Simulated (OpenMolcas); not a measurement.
# Co³⁺: multiconfigurational calculation

System: Co³⁺, among 4 point charges of −2 e at 1.79 Å, tetrahedron (Td), whose field is part of the energies.
Method: state-averaged SS-CASPT2, IPEA shift 0.25, imaginary shift 0.1 hartree, closed shells 3s 3p correlated, active space 6 electrons in the shell 3d, basis ANO-RCC-VDZP, DKH2 scalar Hamiltonian, spin-orbit coupling by RASSI with atomic mean-field integrals (OpenMolcas).

## The input
```
&GATEWAY
Coord
1

Co 0.0 0.0 0.0
Basis=ANO-RCC-VDZP
Group=NoSym
NoMove
AngMom=0.0 0.0 0.0
AMFI
XField
4 Angstrom 0
1.033457 1.033457 1.033457 -2.000000
1.033457 -1.033457 -1.033457 -2.000000
-1.033457 1.033457 -1.033457 -2.000000
-1.033457 -1.033457 1.033457 -2.000000
&SEWARD
&RASSCF
FileOrb=start.orb
Symmetry=1
Spin=5
nActEl=6 0 0
Inactive=9
Ras2=5
CIRoot=5 5 1
SDav=5
CIMx=300
Iter=120 100
PrWF=0.3
OrbListing=Nothing
MaxOrb=0
>>> COPY $Project.JobIph JOB001
&RASSCF
FileOrb=start.orb
Symmetry=1
Spin=3
nActEl=6 0 0
Inactive=9
Ras2=5
CIRoot=45 45 1
SDav=45
CIMx=300
Iter=120 100
PrWF=0.3
OrbListing=Nothing
MaxOrb=0
>>> COPY $Project.JobIph JOB002
&RASSCF
FileOrb=start.orb
Symmetry=1
Spin=1
nActEl=6 0 0
Inactive=9
Ras2=5
CIRoot=50 50 1
SDav=50
CIMx=300
Iter=120 100
PrWF=0.3
OrbListing=Nothing
MaxOrb=0
>>> COPY $Project.JobIph JOB003
&RASSI
NrOfJobIphs=3 5 45 50
1 2 3 4 5
1 2 3 4 5 6 7 8 9 10 11 12 13 14 15 16 17 18 19 20 21 22 23 24 25 26 27
28 29 30 31 32 33 34 35 36 37 38 39 40 41 42 43 44 45
1 2 3 4 5 6 7 8 9 10 11 12 13 14 15 16 17 18 19 20 21 22 23 24 25 26 27
28 29 30 31 32 33 34 35 36 37 38 39 40 41 42 43 44 45 46 47 48 49 50
IphNames
JOB001
JOB002
JOB003
EJob
SpinOrbit
DIPRint=1.0
SOCoupling=1000.0
Subsets=2
Property=9
'ANGMOM' 1 'ANGMOM' 2 'ANGMOM' 3 'MLTPL  1' 1 'MLTPL  1' 2 'MLTPL  1' 3
'AMFI' 1 'AMFI' 2 'AMFI' 3
SOProperty=3
'ANGMOM' 1 'ANGMOM' 2 'ANGMOM' 3
>>> COPY JOB001 $Project.JobIph
&CASPT2
Multistate=5 1 2 3 4 5
NoMult
Frozen=5
IPEA=0.25
Imaginary=0.1
MaxIter=60
WThr=0.0 0.3 0.05
PrWF=0.5
NoMix
>>> COPY JOB002 $Project.JobIph
&CASPT2
Multistate=45 1 2 3 4 5 6 7 8 9 10 11 12 13 14 15 16 17 18 19 20 21 22
23 24 25 26 27 28 29 30 31 32 33 34 35 36 37 38 39 40 41 42 43 44 45
NoMult
Frozen=5
IPEA=0.25
Imaginary=0.1
MaxIter=60
WThr=0.0 0.3 0.05
PrWF=0.5
NoMix
>>> COPY JOB003 $Project.JobIph
&CASPT2
Multistate=50 1 2 3 4 5 6 7 8 9 10 11 12 13 14 15 16 17 18 19 20 21 22
23 24 25 26 27 28 29 30 31 32 33 34 35 36 37 38 39 40 41 42 43 44 45 46
47 48 49 50
NoMult
Frozen=5
IPEA=0.25
Imaginary=0.1
MaxIter=60
WThr=0.0 0.3 0.05
PrWF=0.5
NoMix
```

The file start.orb holds starting orbitals from an earlier step. A driver script formed the levels outside the program, from RASSI's spin-orbit matrix and the CASPT2 energies (for multi-state variants, the effective Hamiltonian), averaged over the components of each term or state. The log and the time are those of the CASPT2 step.

Hardware: 1 thread of Arm Neoverse V1, 24 GiB of memory available, shared host.

Launched with:
```bash
OMP_NUM_THREADS=1 MOLCAS_MEM=1689 MOLCAS_PROJECT=a pymolcas a.inp > a.log  # once for each step of the input, in one work folder
```

## The program's output (extracts)
```
--- CASPT2 ---
Orbital specifications:
      -----------------------

      Symmetry species                           1
                                                 a
      Frozen orbitals                            5
      Inactive orbitals                          4
      Active orbitals                            5
      Secondary orbitals                        20
      Deleted orbitals                           0
      Number of basis functions                 34
Type of calculation                        SS-CASPT2
      Fock operator                              state-specific
      IPEA shift                                 0.25
      Real shift                                 0.00
      Imaginary shift                            0.10
      The input orbitals will be transformed to quasi-canonical
Reference energy:       -1396.9563808822
      E2 (Non-variational):      -0.3125382599
      Shift correction:          -0.0000928985
      E2 (Variational):          -0.3126311584
      Total energy:           -1397.2690120406
      Residual norm:              0.0000006152
      Reference weight:           0.95519
      Contributions to the CASPT2 correlation energy
      Active & Virtual Only:         -0.0959539260
      One Inactive Excited:          -0.1504056123
      Two Inactive Excited:          -0.0661787216
Reference energy:       -1396.9563808822
      E2 (Non-variational):      -0.3125381923
      Shift correction:          -0.0000929075
      E2 (Variational):          -0.3126310998
      Total energy:           -1397.2690119820
      Residual norm:              0.0000006251
      Reference weight:           0.95519
      Contributions to the CASPT2 correlation energy
      Active & Virtual Only:         -0.0959539077
      One Inactive Excited:          -0.1504055673
      Two Inactive Excited:          -0.0661787173
::    CASPT2 Root  1     Total energy:  -1397.26901204
::    CASPT2 Root  2     Total energy:  -1397.26901198
::    CASPT2 Root  3     Total energy:  -1397.25821886
::    CASPT2 Root  4     Total energy:  -1397.25773836
::    CASPT2 Root  5     Total energy:  -1397.25821886
--- CASPT2 ---
Orbital specifications:
      -----------------------

      Symmetry species                           1
                                                 a
      Frozen orbitals                            5
      Inactive orbitals                          4
      Active orbitals                            5
      Secondary orbitals                        20
      Deleted orbitals                           0
      Number of basis functions                 34
Type of calculation                        SS-CASPT2
      Fock operator                              state-specific
      IPEA shift                                 0.25
      Real shift                                 0.00
      Imaginary shift                            0.10
      The input orbitals will be transformed to quasi-canonical
Reference energy:       -1396.8420091361
      E2 (Non-variational):      -0.3163595909
      Shift correction:          -0.0000924625
      E2 (Variational):          -0.3164520534
      Total energy:           -1397.1584611895
      Residual norm:              0.0000000970
      Reference weight:           0.95505
      Contributions to the CASPT2 correlation energy
      Active & Virtual Only:         -0.0951877075
      One Inactive Excited:          -0.1593795991
      Two Inactive Excited:          -0.0617922843
Reference energy:       -1396.8420091361
      E2 (Non-variational):      -0.3163589544
      Shift correction:          -0.0000925171
      E2 (Variational):          -0.3164514715
      Total energy:           -1397.1584606077
      Residual norm:              0.0000000954
      Reference weight:           0.95504
      Contributions to the CASPT2 correlation energy
      Active & Virtual Only:         -0.0951873938
      One Inactive Excited:          -0.1593759951
      Two Inactive Excited:          -0.0617955655
::    CASPT2 Root  1     Total energy:  -1397.15846119
::    CASPT2 Root  2     Total energy:  -1397.15846061
::    CASPT2 Root  3     Total energy:  -1397.15844607
::    CASPT2 Root  4     Total energy:  -1397.15657367
::    CASPT2 Root  5     Total energy:  -1397.15663466
::    CASPT2 Root  6     Total energy:  -1397.15247918
::    CASPT2 Root  7     Total energy:  -1397.15233850
::    CASPT2 Root  8     Total energy:  -1397.15232325
::    CASPT2 Root  9     Total energy:  -1397.15371638
::    CASPT2 Root 10     Total energy:  -1397.15371935
::    CASPT2 Root 11     Total energy:  -1397.15371922
::    CASPT2 Root 12     Total energy:  -1397.15339688
::    CASPT2 Root 13     Total energy:  -1397.15339259
::    CASPT2 Root 14     Total energy:  -1397.15342617
::    CASPT2 Root 15     Total energy:  -1397.14920378
::    CASPT2 Root 16     Total energy:  -1397.14453330
::    CASPT2 Root 17     Total energy:  -1397.14464541
::    CASPT2 Root 18     Total energy:  -1397.14474406
::    CASPT2 Root 19     Total energy:  -1397.13507815
::    CASPT2 Root 20     Total energy:  -1397.13442745
::    CASPT2 Root 21     Total energy:  -1397.13479955
::    CASPT2 Root 22     Total energy:  -1397.13264088
::    CASPT2 Root 23     Total energy:  -1397.12814319
::    CASPT2 Root 24     Total energy:  -1397.12836447
::    CASPT2 Root 25     Total energy:  -1397.12809344
::    CASPT2 Root 26     Total energy:  -1397.12746526
::    CASPT2 Root 27     Total energy:  -1397.12756281
::    CASPT2 Root 28     Total energy:  -1397.12029609
::    CASPT2 Root 29     Total energy:  -1397.12026884
::    CASPT2 Root 30     Total energy:  -1397.12025755
--- CASPT2 ---
Orbital specifications:
      -----------------------

      Symmetry species                           1
                                                 a
      Frozen orbitals                            5
      Inactive orbitals                          4
      Active orbitals                            5
      Secondary orbitals                        20
      Deleted orbitals                           0
      Number of basis functions                 34
Type of calculation                        SS-CASPT2
      Fock operator                              state-specific
      IPEA shift                                 0.25
      Real shift                                 0.00
      Imaginary shift                            0.10
      The input orbitals will be transformed to quasi-canonical
Reference energy:       -1396.7845314553
      E2 (Non-variational):      -0.3183091656
      Shift correction:          -0.0000925785
      E2 (Variational):          -0.3184017441
      Total energy:           -1397.1029331994
      Residual norm:              0.0000000717
      Reference weight:           0.95445
      Contributions to the CASPT2 correlation energy
      Active & Virtual Only:         -0.0951786083
      One Inactive Excited:          -0.1646663457
      Two Inactive Excited:          -0.0584642116
Reference energy:       -1396.7845314553
      E2 (Non-variational):      -0.3182134498
      Shift correction:          -0.0000927281
      E2 (Variational):          -0.3183061779
      Total energy:           -1397.1028376332
      Residual norm:              0.0000000707
      Reference weight:           0.95446
      Contributions to the CASPT2 correlation energy
      Active & Virtual Only:         -0.0951655205
      One Inactive Excited:          -0.1646077393
      Two Inactive Excited:          -0.0584401899
::    CASPT2 Root  1     Total energy:  -1397.10293320
::    CASPT2 Root  2     Total energy:  -1397.10283763
::    CASPT2 Root  3     Total energy:  -1397.10264605
::    CASPT2 Root  4     Total energy:  -1397.10188413
::    CASPT2 Root  5     Total energy:  -1397.10188130
::    CASPT2 Root  6     Total energy:  -1397.10074073
::    CASPT2 Root  7     Total energy:  -1397.09985766
::    CASPT2 Root  8     Total energy:  -1397.09992503
::    CASPT2 Root  9     Total energy:  -1397.09983326
::    CASPT2 Root 10     Total energy:  -1397.09866058
::    CASPT2 Root 11     Total energy:  -1397.09695882
::    CASPT2 Root 12     Total energy:  -1397.09691335
::    CASPT2 Root 13     Total energy:  -1397.09696959
::    CASPT2 Root 14     Total energy:  -1397.09289692
::    CASPT2 Root 15     Total energy:  -1397.09287717
::    CASPT2 Root 16     Total energy:  -1397.09302430
::    CASPT2 Root 17     Total energy:  -1397.08848358
::    CASPT2 Root 18     Total energy:  -1397.08883373
::    CASPT2 Root 19     Total energy:  -1397.07806650
::    CASPT2 Root 20     Total energy:  -1397.07927782
::    CASPT2 Root 21     Total energy:  -1397.07914796
::    CASPT2 Root 22     Total energy:  -1397.07747755
::    CASPT2 Root 23     Total energy:  -1397.06638481
::    CASPT2 Root 24     Total energy:  -1397.07312682
::    CASPT2 Root 25     Total energy:  -1397.07311036
::    CASPT2 Root 26     Total energy:  -1397.06163907
::    CASPT2 Root 27     Total energy:  -1397.06164712
::    CASPT2 Root 28     Total energy:  -1397.06162571
::    CASPT2 Root 29     Total energy:  -1397.02719105
::    CASPT2 Root 30     Total energy:  -1397.02680436
```

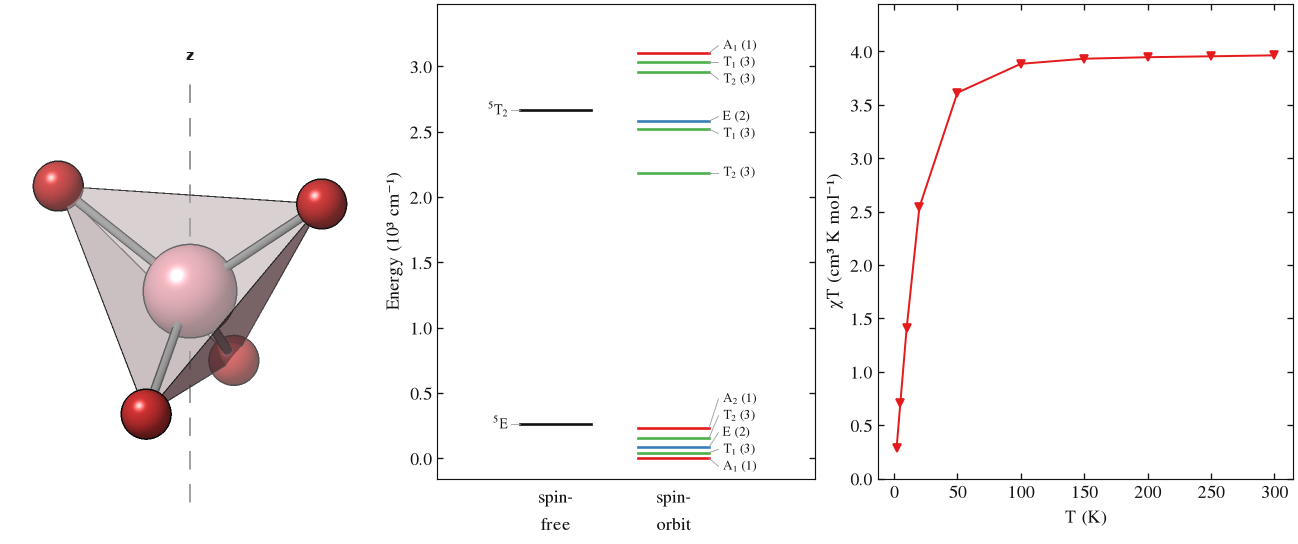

**Figure 1.** Co³⁺ (3d⁶) among 4 point charges of −2 e at 1.79 Å, arranged as: tetrahedron (Td), with its levels and susceptibility. Labels give the representation in O, Td, D4 or D3 as the site allows (double group for half-integer spin) where it could be assigned and, in brackets, the degeneracy; spin-free states, where drawn, share the zero of the spin-orbit levels. Powder susceptibility by Van Vleck's formula. The ground level is A₁, non-degenerate, 100 % from states of spin multiplicity 5. The next level lies at 43 cm⁻¹ (T₁). The lowest spin-free state is ⁵E, from the free-ion D term; of the same spin there follows at 2,400 cm⁻¹ (⁵T₂) above it. χT is 0.284 cm³ K mol⁻¹ at 2 K and 3.96 at 300 K, an effective moment of 5.63 μB.

## Results in brief

```
                                 quantity                                                     value
                                  outcome  converged; degenerate states are split by up to 266 cm⁻¹
      energy of the lowest spin-free term                                       −1397.26901 hartree
    energy of the lowest spin-orbit level                                       −1397.27020 hartree
                CASPT2 correlation energy                                           −0.3126 hartree
largest spread among components of a term                                                265.9 cm⁻¹
                  lowest reference weight                                                     0.945
                                wall time                                                     8.8 s
```

## Notes

The components of ¹T1, which symmetry makes degenerate, are split by 266 cm⁻¹ in CASPT2, and those of 9 more by over 50 cm⁻¹. This is an artefact; the levels of such states rest on averages and are uncertain by about as much. Limits: point charges lack covalency, field too small at true ligand charges.
